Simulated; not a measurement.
**Run report: Si, single-point calculation**

System: Si (P6₃/mmc, 4 atoms in the cell).
Method: DFT r2SCAN, scalar-relativistic, plane waves, PAW, no spin polarisation.

The structure derives from a Materials Project entry. It belongs to a series of runs on one base structure; here: band edges sought over the zone. Figures and captions count atoms from 1; the log counts them from 0 in places.

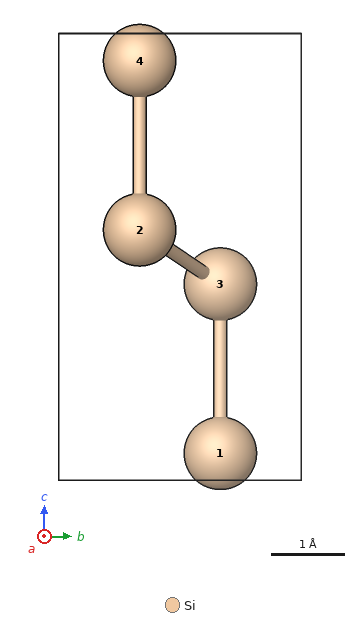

**Figure 1.** The input geometry (ball-and-stick view of the cell of the calculation, along the a axis; atoms are numbered from 1 in the order of the input).

Results in brief:

| quantity | value |
| --- | --- |
| outcome | converged |
| space group (tolerance 0.01 Å) | P6₃/mmc (194) |
| electrons treated | 16 |
| free energy | −2556.1652 eV |
| Fermi energy | 6.737 eV |
| gap on the k-point mesh | 0.44 eV |
| gap on the band path | 0.44 eV |
| pressure | 2.26 GPa |
| largest force (length of the vector) | 0.001 eV/Å |
| hardware | 1 thread of Intel Xeon (Granite Rapids), 32 GiB of memory available, shared host |
| wall time | 6.1 s |
| peak memory | 0.58 GiB |

Input file:
```yaml
crystal:
  lattice:
    - [3.849576929, 0.0, 0.0]
    - [-1.9247884645, 3.3338314143, 0.0]
    - [0.0, 0.0, 6.1515653181]
  atoms:
    - { symbol: Si, position: [0.3333333335, 0.6666666665, 0.0607320199] }
    - { symbol: Si, position: [0.6666666665, 0.3333333335, 0.5607320199] }
    - { symbol: Si, position: [0.3333333335, 0.6666666665, 0.4392679801] }
    - { symbol: Si, position: [0.6666666665, 0.3333333335, 0.9392679801] }
basis:
  ecutwfc: 500
kpoints:
  mp_grid: { grid: [12, 12, 4] }
  band_path: { path: [VBM, CBM], npoints: 2 }
hamiltonian:
  xc: r2scan
scf:
  occupations: { method: gaussian, width: 0.02 }
output:
  forces: true
  stress: true
  eigenvalues: true
checkpoint:
  read: start.run
  write: ck
  compress: false
  write_wavefunctions: false
  write_every: 100000
```

Launched with:
```bash
dft run input.yaml --threads 1 --pin off --max-ram 2560MiB --backend cpu --events-out ev --progress --plain --runs-dir out
```

Output:
```
Engine: dft, x86_64-unknown-linux-gnu
Pseudopotentials: kind: paw
Pseudopotential: Si, paw, valence charge 4, recommended cutoff 500 eV (meta_gga), Si.paw
Functional definition: r2SCAN
  parameter k0 = 0.174
  parameter k1 = 0.065
  parameter a1 = 4.9479
  exchange = r2scan_x(k0 = k0, k1 = k1, a1 = a1)
  correlation = r2scan_c
Crystal: 4 atoms, lattice volume = 78.948 Å³
Basis set: ecut = 500 eV, 1985 PW (Γ), exchange–correlation on 120×120×180 points (64 copies of the dense FFT grid, shifted against one another)
Bands: 12, of which v1, the nominal top of the filled ones, is band 8 counted from 1 (7 counted from 0)
Symmetry: 24 space group operations
Space group: P63/mmc (ITA 194), of the structure as read, at distance tolerance 4.3e-5 Å
k-points: 57 of 576
Non-local potential: Si, projectors of the file, l = 0: 2, l = 1: 2, l = 2: 2
PAW form: soft (Blöchl's): semilocal exchange-correlation on the pseudo side does not see the compensation charge
PAW frozen core: Si, regenerated for the run's functional (the file was generated under x = pbe(κ = 0.804, μ = 0.2195149727645171), c = pbe(β = 0.06672455060314922))
PAW one-centre angular grid: Si, 302 points (default); XC on 160 Gauss nodes
Initial density: read from a saved state, or passed on in memory by an earlier SCF of this step, an earlier step, the calling program or the single point that the run made first
Initial wavefunctions: pseudopotential atomic-orbital guess
Functional: x = r2scan, c = r2scan; τ floored in thin density (d = 2e-4 eV/Å³)
iter 1 solved again at ethr=3.95e-8 eV; its pass at ethr=3.10e-3 eV (dr2=6.33e-6 eV) is discarded
SCF iter   1: F=—  HF=-2556.165189 eV  |F-HF|=—  |Δ(HF+E_count)|=         —  Δρ=2.15e-7  dr2=3.65e-11  dr2_τ=5.14e-13  ethr=3.95e-8  ⟨swp⟩=3.1  Hψ=7206  notcnv=0
eigensolver tolerance schedule: the retry pair's looser diagonalisation over-reported the residual by 173278.85 of it (diagonalisation noise at an unbounded share of the residual, at the tolerance the schedule requests for it); recorded, not acted on — ethr = c·dr2/N_el stays at c = 1.0e-1
preconditioner: auto → none  [insulator: Δε(μ)=0.436 eV  Ē_g=8.442 eV  σ=0.020 eV  W_gap=1.00  n_scr=10 (ndim 8)  ℏωp=16.7 eV  f_vac=0.000  D(μ)=0.00/eV (n_scr^D=0)  ε∞_Penn≈4.9]
SCF iter   2: F=-2556.165189 eV  HF=-2556.165189 eV  |F-HF|=1.36e-12  |Δ(HF+E_count)|=   1.00e-8  Δρ=9.73e-8  dr2=7.86e-12  dr2_τ=2.74e-13  ethr=1.00e-12  ⟨swp⟩=5.4  Hψ=3075  notcnv=0
SCF 1 converged in 2 iterations: F = -2556.165189 eV  dr2 = 7.86e-12
  greatest PAW one-centre occupation: 0.645 electrons in one spin orbital (limit 2), on the Si atom at site 3 (counted from 0), in its partial waves of l = 0
NSCF: frozen V_eff on 28 k-points
NSCF: frozen V_eff on 28 k-points
NSCF: frozen V_eff on 28 k-points
NSCF: frozen V_eff on 15 k-points
NSCF: frozen V_eff on 8 k-points
NSCF: frozen V_eff on 8 k-points
NSCF: frozen V_eff on 8 k-points
NSCF: frozen V_eff on 8 k-points
NSCF: frozen V_eff on 5 k-points
NSCF: frozen V_eff on 3 k-points
SCF converged after 2 iterations
Free energy (F): -2556.165189 eV
Harris-Foulkes:  -2556.165189 eV  (|F-HF|=1.36e-12)
Internal energy: -2556.165189 eV  (E = F + TS)
E sigma→0 (E₀):  -2556.165189 eV
Fermi energy:    6.736867 eV
--- Per-component energies (eV) ---
  E_band       = 15.543310
  E_kinetic    = 163.178934
  E_local      = -106.551702  (includes V_loc(G=0)·N_el)
  E_nonlocal   = 100.579569
  E_hartree    = 30.269489
  E_xc         = -206.705292
  E_vxc        = -199.909703  (∫ρ·V_xc dr)
  E_paw        = -2078.185631  (= ΣΔE_a)
  E_vpaw       = -10.111081  (= ΣTr[D̂ρ^β])
  E_aug_tail   = 0.000017  (compensation charges beyond the density's cutoff)
  E_vtau       = 7.818319  (kinetic-family band-sum trace: ∫τ·v_τ [+ j·A + Jᵃ·Aᵃ] dr)
  E_ewald      = -458.444840
  E_core_change = -0.305732  (= ΣΔE_core)
  E_smearing   = -0.000000  (= −TS)
  E_closure    = -0.000000  (closes the sum)
  Σ components = -2556.165189   (vs F -2556.165189, Δ=0.00e0)
--- Forces (eV/Å), atoms counted from 1 ---
  atom   1  Si    -0.00000000    -0.00000000     0.00068134
  atom   2  Si    -0.00000000     0.00000000     0.00068134
  atom   3  Si     0.00000000    -0.00000000    -0.00068134
  atom   4  Si    -0.00000000     0.00000000    -0.00068134
  max |Σ_I F_I| component: 1.20e-16 eV/Å
--- Stress (GPa, compression-positive) ---
       -0.004173       0.000000       0.000000
        0.000000      -0.004173       0.000000
        0.000000       0.000000       6.797644
  P = ⅓ Tr σ = 2.2631 GPa (22.631 kbar)
--- Band table (eV; the first three rows and the last of 57) ---
  k-point 0: bands = ["-6.3495", "-3.6994", "-0.9933", "4.7222", "4.7222", "6.4121", "6.5189", "6.5189", "7.5628", "8.5575", "8.5575", "9.6409"]
  k-point 1: bands = ["-6.1216", "-4.4443", "0.1655", "4.8484", "4.9026", "4.9026", "6.1062", "6.1062", "7.7932", "8.9099", "8.9099", "9.3472"]
  k-point 2: bands = ["-5.4550", "-5.4550", "2.3791", "2.3791", "5.4117", "5.4117", "5.4117", "5.4117", "8.4519", "8.4519", "9.6493", "9.6493"]
  k-point 56: bands = ["-2.7152", "-2.7152", "-1.2666", "-1.2666", "1.8019", "1.8019", "4.6060", "4.6060", "8.6100", "8.6100", "10.7083", "10.7083"]
```

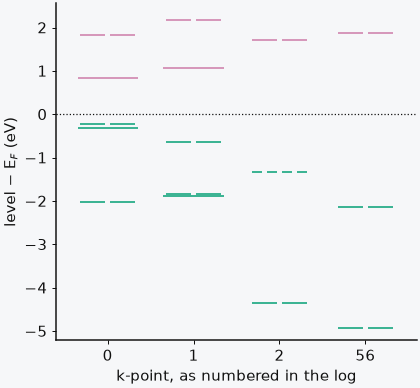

**Figure 2.** Kohn–Sham levels near the Fermi level (dotted) at the few k-points that the log prints; levels within 0.02 eV of each other stand side by side. Among these points the highest filled and lowest empty levels are 1.04 eV apart; the gap on the full mesh, 0.44 eV, has an edge at a point that isn't printed.
